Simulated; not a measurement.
# HfBr₃F: single points with varied inputs

How do the results and run time of HfBr₃F respond when the settings are drawn wide?

Computed with an electronic-structure code, Gaussian basis. Level: the settings change from run to run.

## 1. The geometry

An earlier PBE0-D4 in a triple-zeta def2 set relaxation fixed the geometry. Hf takes a core potential in def2 sets; no spin-orbit term is included.

SMILES `[F][Hf]([Br])([Br])[Br]`, 5 atoms, charge 0, spin multiplicity 1.

Atoms are counted from 1 here; the program's logs count them from 0.

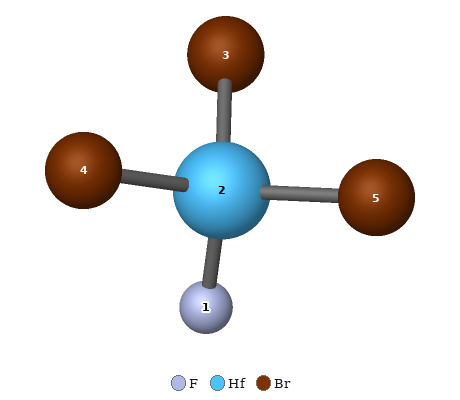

The structure; fluorine light blue, hafnium blue, bromine brown; atoms are numbered from 1 in the order of the file.

## 2. PBE-QIDH/def2-TZVPP

Set apart from the defaults: atoms shaken by 0.15 Å.

in.yaml reads:

```yaml
crystal:
  periodic: [false, false, false]
  atoms:
    - {symbol: F, position_ang: [-0.525680, -0.132824, 1.694919]}
    - {symbol: Hf, position_ang: [0.249724, 0.030381, 0.206705]}
    - {symbol: Br, position_ang: [2.015889, -1.372143, -0.083015]}
    - {symbol: Br, position_ang: [-1.734469, -0.750846, -1.367061]}
    - {symbol: Br, position_ang: [0.435457, 2.293456, -0.200016]}
basis:
  gaussian: {orbitals: def2-TZVPP}
hamiltonian: {xc: {name: PBE-QIDH}}
```

Command:

```console
$ dft run in.yaml --threads 4 --pin off --events-out ev --progress --plain --max-ram 11315MiB
```

The program printed:

```text
Functional definition: PBE-QIDH
  name "PBE-QIDH"
  cite "Brémond, Sancho-García, Pérez-Jiménez & Adamo, J. Chem. Phys. 141, 031101 (2014) doi:10.1063/1.4890314"
  cite "Perdew, Burke & Ernzerhof, Phys. Rev. Lett. 77, 3865 (1996) doi:10.1103/PhysRevLett.77.3865"
  parameter a = 3^(-1/3)
  parameter c = 1/3
  exchange = (1 - a)*pbe_x + a*exact_x
  correlation = (1 - c)*pbe_c + c*(mp2_os + mp2_ss)
1555 factors; integrals over basis functions are off by at most 1.2e-3 eV
mean field evaluation 1: about -214099.8413 eV, gradient 3.6e1 eV
mean field evaluation 2: about -214100.0008 eV, gradient 3.7e1 eV
mean field evaluation 4: about -214102.4012 eV, gradient 2.1e0 eV
mean field evaluation 8: about -214102.4240 eV, gradient 2.2e-1 eV
mean field evaluation 16: about -214102.4242 eV, gradient 1.3e-4 eV
mean field -214102.42418255 eV, -7868.1189648734 hartree, gradient 3.1e-6 eV, S^2 0.000000; 0 other end points of the search recorded, 0 dependent functions left out
28 core orbitals not correlated: weight in the atoms' cores, before any rotation towards them, 1.000 or more for the frozen orbitals, at most 0.000 for the correlated occupied ones
reference -214102.42419522 eV, -7868.1189653390 hartree; 35, 35 occupied and 168, 168 virtual orbitals, 1555 factors
second order -42.21629385 eV of doubles, -0.00000000 eV of singles
Total energy: -214116.49629317 eV, -7868.6361054002 hartree
```

Run time: 14 s. Hardware: 4 threads of Arm Neoverse V1, shared host; peak memory 0.8 GiB.

## 3. B3LYP/def2-TZVPD

Set apart from the defaults: charge -1, multiplicity 2, relativity set to none.

in.yaml reads:

```yaml
crystal:
  periodic: [false, false, false]
  atoms:
    - {symbol: F, position_ang: [-0.573021, -0.192584, 1.874847]}
    - {symbol: Hf, position_ang: [-0.020064, -0.023778, 0.088514]}
    - {symbol: Br, position_ang: [1.992233, -1.425467, -0.257136]}
    - {symbol: Br, position_ang: [-1.856515, -0.785914, -1.387970]}
    - {symbol: Br, position_ang: [0.507366, 2.354142, -0.359556]}
basis:
  gaussian: {orbitals: def2-TZVPD}
total_charge: -1
magnetization: {spin_polarized: true, initial_magnetization: 1}
hamiltonian: {xc: {name: B3LYP}, pseudopotentials: {relativity: none}}
```

Same command.

The program printed:

```text
Functional definition: B3LYP
  name "B3LYP"
  cite "Stephens, Devlin, Chabalowski & Frisch, J. Phys. Chem. 98, 11623 (1994) doi:10.1021/j100096a001"
  cite "Becke, Phys. Rev. A 38, 3098 (1988) doi:10.1103/PhysRevA.38.3098"
  cite "Lee, Yang & Parr, Phys. Rev. B 37, 785 (1988) doi:10.1103/PhysRevB.37.785"
  cite "Vosko, Wilk & Nusair, Can. J. Phys. 58, 1200 (1980) doi:10.1139/p80-159"
  parameter a0 = 0.2
  parameter ax = 0.72
  parameter ac = 0.81
  exchange = (1 - a0 - ax)*slater_x + ax*b88_x + a0*exact_x
  correlation = (1 - ac)*vwn_rpa_c + ac*lyp_c
1981 factors; their error is unknown
mean field evaluation 1: about -214172.8460 eV, gradient 1.9e1 eV
mean field evaluation 2: about -214156.9235 eV, gradient 6.3e1 eV
mean field evaluation 4: about -214175.1942 eV, gradient 5.4e0 eV
mean field evaluation 8: about -214175.3500 eV, gradient 2.2e-1 eV
mean field evaluation 16: about -214176.1206 eV, gradient 1.1e-2 eV
mean field evaluation 32: about -214176.1229 eV, gradient 6.3e-6 eV
mean field evaluation 64: about -214176.1229 eV, gradient 6.0e-6 eV
mean field evaluation 96: about -214176.1199 eV, gradient 2.9e-3 eV
mean field -214176.12289520 eV, -7870.8273426083 hartree, gradient 6.3e-6 eV, S^2 0.751900; 10 other end points of the search recorded, 0 dependent functions left out
reference -214176.12318104 eV, -7870.8273531127 hartree; 64, 63 occupied and 190, 191 virtual orbitals, 1981 factors
Total energy: -214176.12318104 eV, -7870.8273531127 hartree
```

It took 6.9 min on 4 threads of Arm Neoverse V1, shared host; peak memory 2.6 GiB.

⟨S²⟩ 0.752.

## 4. B2PLYP/x2c-TZVPPall

Set apart from the defaults: finite nuclei.

in.yaml: that of step 3 with these lines changed.

```diff
@@ -9,5 +9,3 @@
 basis:
-  gaussian: {orbitals: def2-TZVPD}
-total_charge: -1
-magnetization: {spin_polarized: true, initial_magnetization: 1}
-hamiltonian: {xc: {name: B3LYP}, pseudopotentials: {relativity: none}}
+  gaussian: {orbitals: x2c-TZVPPall, nuclear_model: gaussian}
+hamiltonian: {xc: {name: B2PLYP}}
```

Same command.

The program printed:

```text
Functional definition: B2PLYP
  name "B2PLYP"
  cite "Grimme, J. Chem. Phys. 124, 034108 (2006) doi:10.1063/1.2148954"
  cite "Becke, Phys. Rev. A 38, 3098 (1988) doi:10.1103/PhysRevA.38.3098"
  cite "Lee, Yang & Parr, Phys. Rev. B 37, 785 (1988) doi:10.1103/PhysRevB.37.785"
  parameter a = 0.53
  parameter c = 0.27
  exchange = (1 - a)*b88_x + a*exact_x
  correlation = (1 - c)*lyp_c + c*(mp2_os + mp2_ss)
1991 factors; integrals over basis functions are off by at most 7.9e-4 eV
mean field evaluation 1: about -625719.6325 eV, gradient 4.3e1 eV
mean field evaluation 2: about -625719.6624 eV, gradient 4.3e1 eV
mean field evaluation 4: about -625722.7992 eV, gradient 3.4e0 eV
mean field evaluation 8: about -625722.8245 eV, gradient 5.2e-1 eV
mean field evaluation 16: about -625722.8250 eV, gradient 2.8e-4 eV
mean field -625722.82504983 eV, -22994.8896904170 hartree, gradient 4.0e-6 eV, S^2 0.000000; 0 other end points of the search recorded, 0 dependent functions left out
51 core orbitals not correlated: weight in the atoms' cores, before any rotation towards them, 1.000 or more for the frozen orbitals, at most 0.000 for the correlated occupied ones
reference -625722.82523919 eV, -22994.8896973760 hartree; 42, 42 occupied and 179, 179 virtual orbitals, 1991 factors
second order -51.11997482 eV of doubles, -0.00000000 eV of singles
Total energy: -625736.62763239 eV, -22995.3969259706 hartree
Relativity: scalar
```

It took 28 s on 4 threads of Arm Neoverse V1, shared host; peak memory 1.3 GiB.

## 5. r2SCANh/def2-mTZVP

Options: multiplicity 3.

in.yaml: that of step 4 with these lines changed.

```diff
@@ -9,3 +9,4 @@
 basis:
-  gaussian: {orbitals: x2c-TZVPPall, nuclear_model: gaussian}
-hamiltonian: {xc: {name: B2PLYP}}
+  gaussian: {orbitals: def2-mTZVP}
+magnetization: {spin_polarized: true, initial_magnetization: 2}
+hamiltonian: {xc: {name: r2SCANh}}
```

Same command.

The program printed:

```text
Functional definition: r2SCANh
  name "r2SCANh"
  cite "Bursch, Neugebauer, Ehlert & Grimme, J. Chem. Phys. 156, 134105 (2022) doi:10.1063/5.0086040"
  cite "Furness, Kaplan, Ning, Perdew & Sun, J. Phys. Chem. Lett. 11, 8208 (2020) doi:10.1021/acs.jpclett.0c02405"
  cite "Furness, Kaplan, Ning, Perdew & Sun, J. Phys. Chem. Lett. 11, 9248 (2020) doi:10.1021/acs.jpclett.0c03077"
  parent r2scan
  parameter a = 0.1
  parameter k0 = 0.174
  parameter k1 = 0.065
  parameter a1 = 4.9479
  exchange = (1 - a)*r2scan_x(k0 = k0, k1 = k1, a1 = a1) + a*exact_x
  correlation = r2scan_c
1506 factors; integrals over basis functions are off by at most 4.2e-4 eV
mean field evaluation 1: about -214161.9767 eV, gradient 2.9e1 eV
mean field evaluation 2: about -214127.9335 eV, gradient 9.4e1 eV
mean field evaluation 4: about -214163.3225 eV, gradient 1.3e1 eV
mean field evaluation 8: about -214164.6915 eV, gradient 8.0e-1 eV
mean field evaluation 16: about -214164.7070 eV, gradient 3.5e-2 eV
mean field evaluation 32: about -214164.7078 eV, gradient 1.4e-2 eV
mean field evaluation 64: about -214164.7079 eV, gradient 2.6e-4 eV
mean field evaluation 96: about -214164.6842 eV, gradient 7.7e-1 eV
mean field evaluation 128: about -214164.6360 eV, gradient 1.5e0 eV
mean field evaluation 160: about -214164.7076 eV, gradient 3.2e-2 eV
mean field evaluation 192: about -214164.1167 eV, gradient 9.0e-1 eV
mean field -214164.70803434 eV, -7870.4078542090 hartree, gradient 7.0e-6 eV, S^2 2.005054; 18 other end points of the search recorded, 0 dependent functions left out
reference -214164.70804707 eV, -7870.4078546767 hartree; 64, 62 occupied and 99, 101 virtual orbitals, 1506 factors
Total energy: -214164.70804707 eV, -7870.4078546767 hartree
```

It took 5.7 min on 4 threads of Arm Neoverse V1, shared host; peak memory 1.3 GiB.

⟨S²⟩ 2.005.

## 6. PBEsol/def2-SVPD

Options: coordinates scaled by 1.05.

in.yaml reads:

```yaml
crystal:
  periodic: [false, false, false]
  atoms:
    - {symbol: F, position_ang: [-0.601672, -0.202213, 1.968589]}
    - {symbol: Hf, position_ang: [-0.021067, -0.024967, 0.092940]}
    - {symbol: Br, position_ang: [2.091845, -1.496740, -0.269993]}
    - {symbol: Br, position_ang: [-1.949341, -0.825210, -1.457368]}
    - {symbol: Br, position_ang: [0.532734, 2.471850, -0.377534]}
basis:
  gaussian: {orbitals: def2-SVPD}
hamiltonian: {xc: {name: PBEsol}}
output: {forces: true}
```

Launched as before.

The program printed:

```text
Functional definition: PBEsol
  name "PBEsol"
  cite "Perdew et al., Phys. Rev. Lett. 100, 136406 (2008) doi:10.1103/PhysRevLett.100.136406"
  cite "Perdew, Burke & Ernzerhof, Phys. Rev. Lett. 77, 3865 (1996) doi:10.1103/PhysRevLett.77.3865"
  parent pbesol
  exchange = pbesol_x
  correlation = pbesol_c
1822 factors; their error is unknown
mean field evaluation 1: about -213960.7534 eV, gradient 4.1e1 eV
mean field evaluation 2: about -213864.4246 eV, gradient 2.4e2 eV
mean field evaluation 4: about -213963.6902 eV, gradient 1.1e1 eV
mean field evaluation 8: about -213963.9696 eV, gradient 6.3e-2 eV
mean field evaluation 16: about -213963.8631 eV, gradient 5.9e-5 eV
mean field -213963.86310178 eV, -7863.0269390751 hartree, gradient 5.9e-5 eV, S^2 0.000000; 0 other end points of the search recorded, 0 dependent functions left out
the calculation of the forces begins
reference -213963.86316746 eV, -7863.0269414888 hartree; 63, 63 occupied and 118, 118 virtual orbitals, 1822 factors
Total energy: -213963.86316746 eV, -7863.0269414888 hartree
Atom 0 at    -0.601672    -0.202213     1.968589 Å, force     0.555066     0.169466    -1.793129 eV/Å
Atom 1 at    -0.021067    -0.024967     0.092940 Å, force    -0.149008    -0.046783     0.485369 eV/Å
Atom 2 at     2.091845    -1.496740    -0.269993 Å, force    -1.189772     0.832680     0.192369 eV/Å
Atom 3 at    -1.949341    -0.825210    -1.457368 Å, force     1.092793     0.453422     0.862624 eV/Å
Atom 4 at     0.532734     2.471850    -0.377534 Å, force    -0.309079    -1.408785     0.252767 eV/Å
Dipole moment:     0.023901     0.007399    -0.077543 e Å
```

It took 4 s on 4 threads of Arm Neoverse V1, shared host.

Largest force 1.885 eV/Å, dipole 0.39 D.

[end of part 1 of 2]
